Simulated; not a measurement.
# Al2O3 (R-3c):B_O, thermodynamic levels from a 80-atom cell

Wanted: the transition levels of a substitutional impurity in Al2O3 (R-3c), from a cell of 80 host atoms with 1 O taken out and 1 B put in.

Method: place-levels on PBEsol runs: charge-transition levels and formation energies with image-charge correction and potential alignment at the atomic sites; PAW set soft_1.

**What experiment says.**

“Multi-petahertz electron interference in Cr:Al2O3 solid-state material” (2018, pmc:5906618) quotes from earlier work for Al2O3, alpha (corundum) (high-purity reference sample): band gap (optical band gap of host from absorption) 8.7 eV [literature value quoted for a high-purity sample; optical absorption edge, temperature …].

This is a report of a sequence of runs, with most program output left out.

## (1) The starting structure

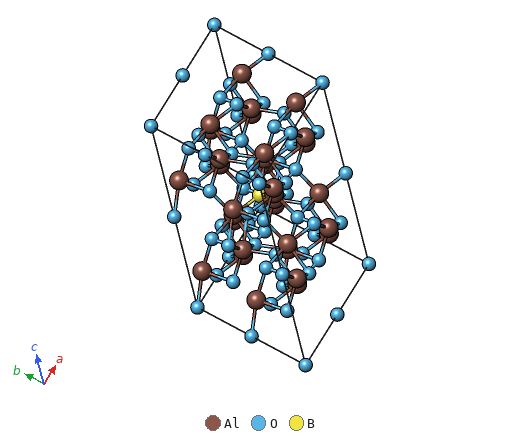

The cell as given, slightly off an axis (aluminium brown, oxygen blue, boron yellow). Bonds to atoms that aren't drawn are left out. Some periodic images of atoms are drawn too.

The cell holds 80 atoms: 32 Al, 47 O and 1 B. Its edges and angles: a = 10.278 Å, b = 10.278 Å, c = 10.278 Å, α = 55.3°, β = 55.3°, γ = 55.3°. It derives from Al2O3 (space group R-3c). Nearest the centre at fractional (0.625, 0.278, 0.472): B49 at 0.00 Å, Al2 at 1.86 Å, Al41 at 1.86 Å, Al53 at 1.97 Å, Al54 at 1.97 Å, O16 at 2.53 Å, O80 at 2.53 Å, O58 at 2.62 Å.

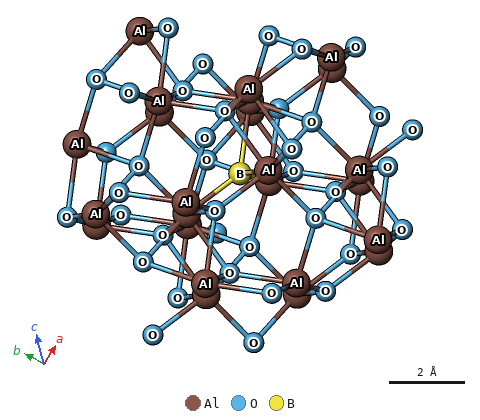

The atoms within 5 Å of the centre.

The host's dielectric constants go in as inputs: (3.29, 3.29, 3.26) for the electrons alone, (9.66, 9.66, 11.75) with the ions, from a response run on this crystal (DFPT, PBEsol) at that run's own cell.

The cell's shortest repeat is 9.5 Å.

## (2) Charge states

A transition level is the Fermi level at which two charge states cost the same, so each charge needs its own total energy, at its own relaxed structure.

Each atom starts 0.05 Å or so off its site in a random direction: a symmetric start keeps its symmetry, and would miss off-centre moves and Jahn–Teller distortions. Forces are taken at one point at (¼, ¼, ¼). The cell holds 2 electrons more than the neutral one, with a uniform background that keeps it neutral on the whole. The electron count is odd, so at least one spin is unpaired; this run locks the moment at 1 μB.

The sampling was tested on the host first: at the k-points planned (1x1x1 shifted 0.25 0.25 0.25) its energy lies 0.004 eV an atom from the dense-mesh value, under the bound of 0.02 eV set for this test; that bounds the host's error, not the defect's.

One of the inputs; charge, spin and start change from state to state.

Input file qm2_M1.relax/input.yaml:

```yaml
crystal:
  lattice:
    - [4.77330533, 2.75586912, 8.67524507]
    - [-4.77330533, 2.75586912, 8.67524507]
    - [0.0, -5.51173823, 8.67524507]
  atoms:
    - { symbol: Al, position: [0.3239766, 0.3239766, 0.3239766] }
    - { symbol: Al, position: [0.4260234, 0.4260234, 0.4260234] }
[... 8 atom lines left out ...]
    - { symbol: Al, position: [0.3239766, 0.3239766, 0.8239766] }
[... 4 atom lines left out ...]
    - { symbol: O, position: [0.47208415, 0.125, 0.77791585] }
[... 1 atom line left out ...]
    - { symbol: O, position: [0.375, 0.22208415, 0.52791585] }
[... 1 atom line left out ...]
    - { symbol: O, position: [0.27791585, 0.47208415, 0.625] }
[... 5 atom lines left out ...]
    - { symbol: O, position: [0.47208415, 0.625, 0.27791585] }
[... 14 atom lines left out ...]
    - { symbol: Al, position: [0.8239766, 0.3239766, 0.3239766] }
[... 3 atom lines left out ...]
    - { symbol: O, position: [0.72208415, 0.02791585, 0.375] }
    - { symbol: O, position: [0.97208415, 0.125, 0.27791585] }
    - { symbol: O, position: [0.52791585, 0.375, 0.22208415] }
[... 1 atom line left out ...]
    - { symbol: B, position: [0.625, 0.27791585, 0.47208415] }
    - { symbol: O, position: [0.77791585, 0.47208415, 0.125] }
[... 2 atom lines left out ...]
    - { symbol: Al, position: [0.5739766, 0.0739766, 0.5739766] }
    - { symbol: Al, position: [0.6760234, 0.1760234, 0.6760234] }
[... 2 atom lines left out ...]
    - { symbol: O, position: [0.52791585, 0.375, 0.72208415] }
    - { symbol: O, position: [0.875, 0.22208415, 0.52791585] }
[... 3 atom lines left out ...]
    - { symbol: Al, position: [0.9260234, 0.9260234, 0.4260234] }
[... 2 atom lines left out ...]
    - { symbol: O, position: [0.72208415, 0.52791585, 0.375] }
[... 7 atom lines left out ...]
    - { symbol: Al, position: [0.5739766, 0.5739766, 0.5739766] }
[... 6 atom lines left out ...]
    - { symbol: O, position: [0.77791585, 0.97208415, 0.625] }
  host:
    repeats: [2, 2, 2]
    atoms:
      - { symbol: Al, position: [0.6479532, 0.6479532, 0.6479532] }
      - { symbol: Al, position: [0.8520468, 0.8520468, 0.8520468] }
      # ... 8 more atoms of the perfect host
total_charge: -2
basis:
  ecutwfc: 420
  xc_grid: 2
hamiltonian:
  xc: pbesol
  pseudopotentials: { kind: paw, paw: { folder: soft_1 }, xc_functional: pbe }
kpoints:
  mp_grid: { grid: [1, 1, 1], shift: [0.25, 0.25, 0.25] }
magnetization:
  spin_polarized: true
  initial_magnetization: 1
  spin_locking: { lock_magnetization: hard }
scf:
  occupations: { method: fixed }
  max_iter: 60
output:
  forces: true
  charged_corrections:
    epsilon: [3.29, 3.29, 3.26]
    static_epsilon: [9.66, 9.66, 11.75]
    defect_position: [0.625, 0.277916, 0.472084]
relax:
  f_tol: 0.02
  max_steps: 80
  random_displacement: { amplitude: 0.05, seed: 8203 }
checkpoint:
  write: "../qm2_M1.relax.run"
  compress: false
  write_wavefunctions: true
  write_every: 100000
```

On the command line:

```sh
dft run input.yaml --threads 4 --pin off --max-ram 7536MiB --backend cpu --events-out ev --progress --plain --runs-dir out
```

Defect states can disperse in a cell of this size, so the energy is taken again at a 2×2×2 shifted mesh, on the relaxed structure.

The run of this state that the levels use, under PBEsol:

Input file qm2_M1.point/input.yaml:

```yaml
crystal:
  checkpoint: "../qm2_M1.relax.run"
  host: checkpoint
total_charge: -2
basis:
  ecutwfc: 420
  xc_grid: 2
hamiltonian:
  xc: pbesol
  pseudopotentials: { kind: paw, paw: { folder: soft_1 }, xc_functional: pbe }
kpoints:
  mp_grid: { grid: [2, 2, 2], shift: [0.5, 0.5, 0.5] }
magnetization:
  spin_polarized: true
  initial_magnetization: 1
  spin_locking: { lock_magnetization: hard }
scf:
  occupations: { method: fermi_dirac, width: 0.01 }
  max_iter: 60
output:
  forces: true
  eigenvalues: true
  charged_corrections:
    epsilon: [3.29, 3.29, 3.26]
    static_epsilon: [9.66, 9.66, 11.75]
    defect_position: [0.625, 0.277916, 0.472084]
  eigenstates: { localisation: true }
  populations: true
  efg: {}
checkpoint:
  read: "../qm2_M1.relax.run"
  write: "../qm2_M1.point.run"
  compress: false
  write_wavefunctions: false
  write_every: 100000
```

Relaxations under PBEsol at one point at (¼, ¼, ¼); times on 4 threads of Arm Neoverse V1, shared host:

```
charge  moment (μB)  occupations    outcome  steps  largest displacement against the far atoms (Å)     time
    −2            1        fixed  converged      7                                            0.17  1.9 min
    −1            0        fixed  converged      6                                            0.19     50 s
    −1            2        fixed  converged      6                                            0.15  1.7 min
     0            1        fixed  converged      6                                            0.20  3.3 min
     0            3        fixed  converged      5                                            0.19     81 s
    +1            0        fixed  converged     15                                            1.05  1.9 min
    +1            2        fixed  converged     16                                            0.71  4.2 min
```

Single points under PBEsol at a 2×2×2 shifted mesh; times on 4 threads of Arm Neoverse V1, shared host:

```
charge  moment (μB)  occupations    outcome     time
    −2            1  fermi-dirac  converged  1.8 min
    −1            0  fermi-dirac  converged     69 s
    −1            2  fermi-dirac  converged  2.4 min
     0            1  fermi-dirac  converged  2.3 min
     0            3  fermi-dirac  converged  2.2 min
    +1            0  fermi-dirac  converged     59 s
    +1            2  fermi-dirac  converged  2.2 min
```

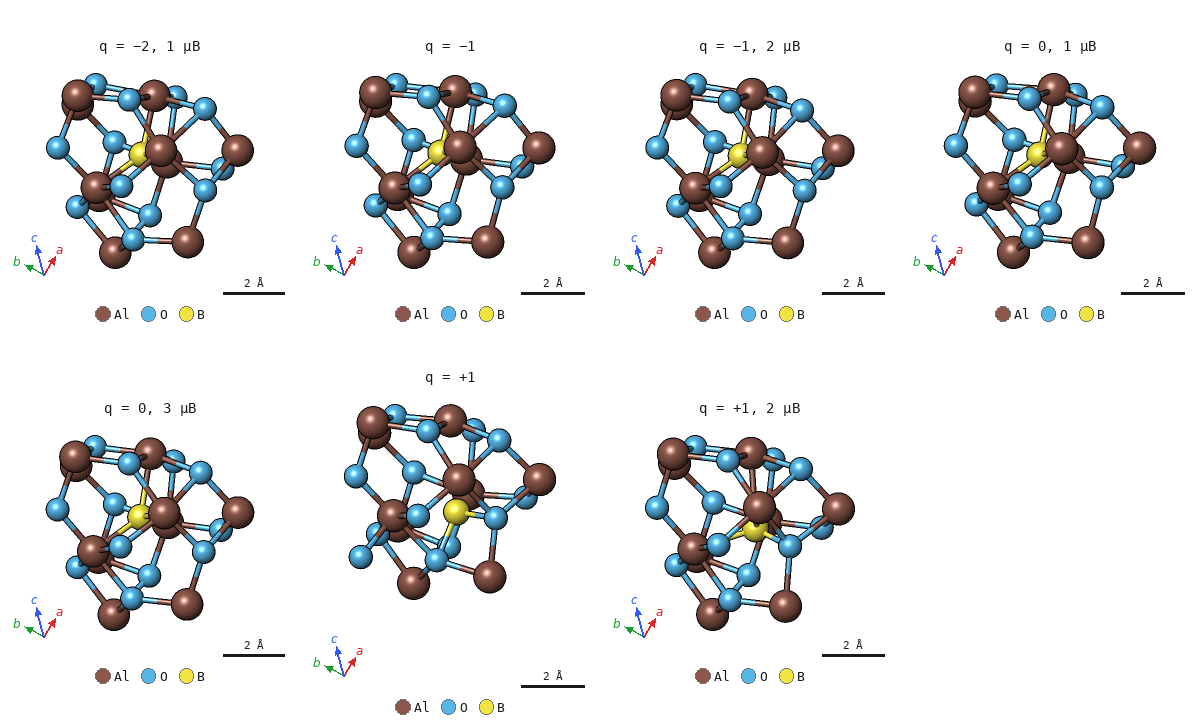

The structures near the centre after relaxation with PBEsol, by charge.

Distances (Å) from B49 to the nearest atoms after relaxation with PBEsol:

```
charge  moment (μB)       1.       2.       3.       4.       5.       6.
    −2            1  Al 1.90  Al 1.90  Al 1.98  Al 1.98   O 2.73   O 2.73
    −1            0  Al 1.95  Al 1.95  Al 2.04  Al 2.04   O 2.65   O 2.65
    −1            2  Al 1.94  Al 1.94  Al 2.05  Al 2.05   O 2.67   O 2.67
     0            1  Al 1.98  Al 1.98  Al 2.15  Al 2.15   O 2.66   O 2.66
     0            3  Al 2.01  Al 2.01  Al 2.10  Al 2.10   O 2.63   O 2.63
    +1            0   O 1.61   O 1.69  Al 2.03  Al 2.08  Al 2.10  Al 2.48
    +1            2   O 1.52  Al 2.04  Al 2.04  Al 2.14  Al 2.45   O 2.47
```

## (3) Levels against the band edges, PBEsol

A charged cell interacts with its images and the background, and its potential has another zero than the host's. place-levels removes the first by a point-charge model, screened by the static dielectric constant since the ions have relaxed around the charge, and the second by comparing potentials at atoms far from the defect.

The host is a run of the defect-free crystal in the same cutoffs, grids and k-points, so that basis and sampling errors cancel in part in the differences. The host is run in a cell of 10 atoms on a matching mesh. Its band edges are searched through the zone by a band path, so the gap is smaller than, or equal to, that on the mesh. Chemical potentials are energies per atom of O (O2 molecule) and B (alpha-rhombohedral (B12)), run with the same functional and cutoff.

Input file levels.point.yaml:

```yaml
host:
  run: host.point.run
states: [qm2_M1.point.run, qm1.point.run, qm1_M2.point.run, q0_M1.point.run, q0_M3.point.run, qp1.point.run, qp1_M2.point.run]
geometry_from:
  qm2_M1.point.run: qm2_M1.relax.run
  qm1.point.run: qm1.relax.run
  qm1_M2.point.run: qm1_M2.relax.run
  q0_M1.point.run: q0_M1.relax.run
  q0_M3.point.run: q0_M3.relax.run
  qp1.point.run: qp1.relax.run
  qp1_M2.point.run: qp1_M2.relax.run
  host.point.run: host.relax.run
chemical_potentials:
  O:
    energy: -558.291301
    dataset: <sha256 of the dataset>
  B:
    energy: -152.669504
    dataset: <sha256 of the dataset>
epsilon: [3.29, 3.29, 3.26]
static_epsilon: [9.66, 9.66, 11.75]
vertical:
  - { from: qm2_M1.point.run, to: qm2_M1.point_neutral.run }
  - { from: qm1.point.run, to: qm1.point_neutral.run }
  - { from: qm1_M2.point.run, to: qm1_M2.point_neutral.run }
  - { from: qp1.point.run, to: qp1.point_neutral.run }
  - { from: qp1_M2.point.run, to: qp1_M2.point_neutral.run }
```

On the command line:

```sh
dft place-levels levels.point.yaml -- --threads 4 --pin off --max-ram 7536MiB
```

The job ended after 0.86 s (4 threads of Arm Neoverse V1, shared host).

Levels between the charges placed, in eV above the valence top:

```
        gap (eV)  (+1/0)  (0/−1)  (−1/−2)
PBEsol      6.04    3.88    3.80     4.98
```

Corrections by state:

```
charge  moment (μB)  image terms and alignment (eV)  band filling (eV)                                ε used  over the lowest of its charge, as the program ranks them, band filling apart (eV)
    +1          0.0                           0.173                  -  principal values (9.66, 9.66, 11.75)                                                                              0.000
     0          1.0                           0.000                  -                                     -                                                                              0.000
    −1          0.0                           0.249                  -  principal values (9.66, 9.66, 11.75)                                                                              0.000
    −2          1.0                           0.920                  -  principal values (9.66, 9.66, 11.75)                                                                              0.000
    +1          2.0                           0.174                  -  principal values (9.66, 9.66, 11.75)                                                                              0.744
     0          3.0                           0.000                  -                                     -                                                                              0.463
    −1          2.0                           0.229                  -  principal values (9.66, 9.66, 11.75)                                                                              0.144
```

The charged structures listed were also run neutral, and place-levels reads from each pair, by the potential or the spins, how wide the charge is by which they differ; that can be the carrier of either run.

```
charge  rms radius (Å)  spread where it is widest against the cell (Å)  wide from (Å)  reading
    +1             2.9                                            1.88           1.36     wide
    −1             1.9                                            1.25           1.36   narrow
    −2             1.9                                            1.16           1.36   narrow
```

The neutral runs of these pairs need not share the spin of the lowest neutral state, and very wide values only mean spread over the cell.

From the program's caveats on the states, each cut to its opening words:

- charge +1: it parts from the run at its places by a charge that spreads by about 1.9 Å along one vector (1.4 Å or more is wide), by its potential at epsilon [3.29, 3.29, [...]
- charge +1: its alignment with the host at atomic sites is doubtful: the mean over the far sites moves by +0.0663 eV from their farther parts to their nearer, more than [...]
- charge +1: its displacements don't fall off away from the defect: farther atoms stand 0.048 Å off the host's places
- charge 0 (1 μB): its displacements don't fall off away from the defect: farther atoms stand 0.018 Å off the host's places
- charge −1: its displacements don't fall off away from the defect: farther atoms stand 0.023 Å off the host's places
- charge −2 (1 μB): it parts from the run that its charge is read beside by 2 carriers, of which the mean alone is read, by its potential at epsilon [3.29, 3.29, 3.26], taken for [...]
- charge −2 (1 μB): its displacements don't fall off away from the defect: farther atoms stand 0.019 Å off the host's places
- charge +1 (2 μB): its alignment with the host at atomic sites is doubtful: the mean over the far sites moves by +0.0542 eV from their farther parts to their nearer, more than [...]
- charge +1 (2 μB): its displacements don't fall off away from the defect: farther atoms stand 0.031 Å off the host's places
- charge −1 (2 μB): its displacements don't fall off away from the defect: farther atoms stand 0.017 Å off the host's places

Chemical potentials of the elements' reference phases, run alike. Formation energies (elemental references), with the Fermi level at the valence top and at the conduction bottom (gap 6.04 eV):

```
charge  at valence top (eV)  at conduction bottom (eV)  correction included (eV)
    +1                 7.52                      13.56                      0.17
     0                11.40                      11.40                      0.00
    −1                15.20                       9.16                      0.25
    −2                20.18                       8.11                      0.92
```

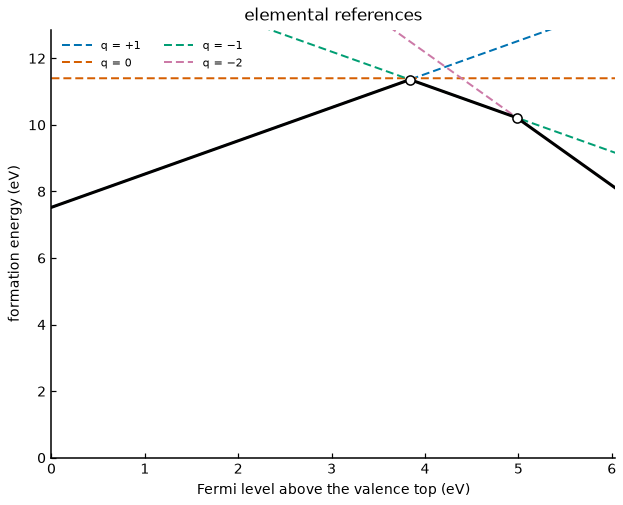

Formation energy against Fermi level; the thick line follows the lowest charge state and circles mark the transition levels.

The charge transition levels (eV, zero at the valence-band top of the host):

```
     conduction bottom  valence top
B_O               6.04         0.00
```

```
       level  energy (eV)
B_O  (+1/−1)         3.84
B_O  (−1/−2)         4.98
```

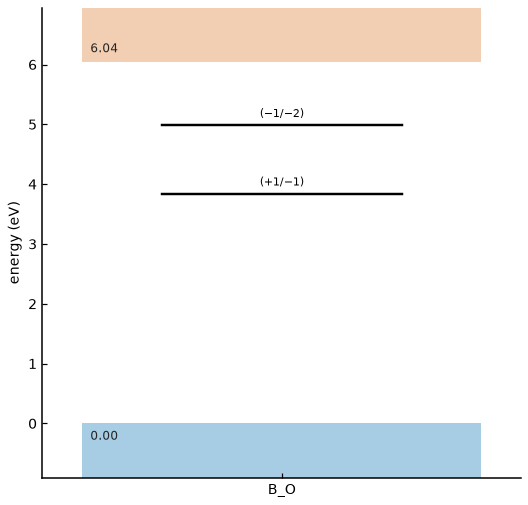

Charge transition levels. Shaded: valence and conduction bands.

## (4) Effect of the sampling

The relaxations' own energies give the levels at their sampling, for comparison.

Input file levels.relax_mesh.yaml:

```yaml
host:
  run: host.relax.run
states: [qm2_M1.relax.run, qm1.relax.run, qm1_M2.relax.run, q0_M1.relax.run, q0_M3.relax.run, qp1.relax.run, qp1_M2.relax.run]
chemical_potentials:
  O:
    energy: -558.291301
    dataset: <sha256 of the dataset>
  B:
    energy: -152.669504
    dataset: <sha256 of the dataset>
```

On the command line:

```sh
dft place-levels levels.relax_mesh.yaml -- --threads 4 --pin off --max-ram 7536MiB
```

Elapsed: 0.24 s, on 4 threads.

Levels between neighbouring charges, in eV above the valence top:

```
                        gap (eV)  (+1/0)  (0/−1)  (−1/−2)
one point at (¼, ¼, ¼)      6.04    3.89    3.82     5.00
  a 2×2×2 shifted mesh      6.04    3.88    3.80     4.98
```

Going from one point at (¼, ¼, ¼) to a 2×2×2 shifted mesh moves the levels that carry no band-filling term by up to 0.02 eV and formation energies against the elements by up to 0.05 eV.

## (5) Results

```
gap of the host                                                             : 6.04 eV (PBEsol)
level (plus 1/0)                                                            : 3.88 eV above the valence top, not a change between lowest states
level (0/minus 1)                                                           : 3.80 eV above the valence top, not a change between lowest states
level (minus 1/minus 2)                                                     : 4.98 eV above the valence top
level (plus 1/minus 1)                                                      : 3.84 eV above the valence top
lowest of the charges placed, just above the valence top (0.02 eV)          : +1
lowest of the charges placed, just below the conduction bottom (0.02 eV)    : −2
lowest formation energy at mid-gap of the charges run, elemental references : 10.54 eV
```

**Reading.** Of the charges placed (−2, −1, 0 and +1), the lowest changes at 3.84 eV (+1/−1) and 4.98 eV (−1/−2) above the valence top, in a gap of 6.04 eV. (+1/−1) passes over charge 0, which lies 0.04 eV above the two there; a lower structure or spin state of it, if missed, would change that. Charges above +1 and below −2 were not placed, so these runs say nothing of levels that involve them. States placed: +1 at 0 μB and 2 μB; 0 at 1 μB and 3 μB; −1 at 0 μB and 2 μB; −2 at 1 μB. Other spin states or structures, where not listed, weren't placed. At charge +1 the atom put in ends up to 1.0 Å from its starting place, so the name tells the start alone and the levels can join different sites. B is taken at its element; compounds, which aren't counted here, bound the chemical potentials and would shift these formation energies. Going from one point at (¼, ¼, ¼) to a 2×2×2 shifted mesh moves the levels that carry no band-filling term by up to 0.02 eV and formation energies against the elements by up to 0.05 eV. The program doubts the alignment of potentials for at least one state, a sign that the cell is small. What this leaves open: PBEsol makes the gap too small and tends to spread out bound carriers; where a gas molecule sets a chemical potential or the host's formation energy, its binding is uncorrected.

Computed beside measured:

```
                                                                                                 quantity  measured           PBEsol
band gap (least gap of the host; the measured gap is an optical one, which needn't be the least gap) (eV)       8.7  6.04 (-2.66 eV)
```

Measured values from pmc:5906618 (2018).

How well it matches: The band gap is off by -2.66 eV: a clear miss. Local and semilocal functionals usually give gaps below the measured ones. An optical gap can lie under the band gap by the exciton's binding. Zero-point and thermal motion shift the measured gap.

[Logs are printed without paths, hosts, clocks, repeated set-up lines and the standing remarks that a program may print on its own settings, such as how far it seeks lower states.]

[Hosts, paths, dates, database ids (printed as entryN), source tags and the programs' standing remarks are cut or masked in the printed files.]

[Where a table of states has a column of steps, it counts the stored structures, which are thinned; the runs took as many ionic steps or more.]

[A defect's name tells the site on which it was built; relaxed atoms can leave that site.]

[For some hosts the program warned that the k-mesh of the response run may be too coarse for force constants and the static dielectric constant; such warnings are not shown here.]
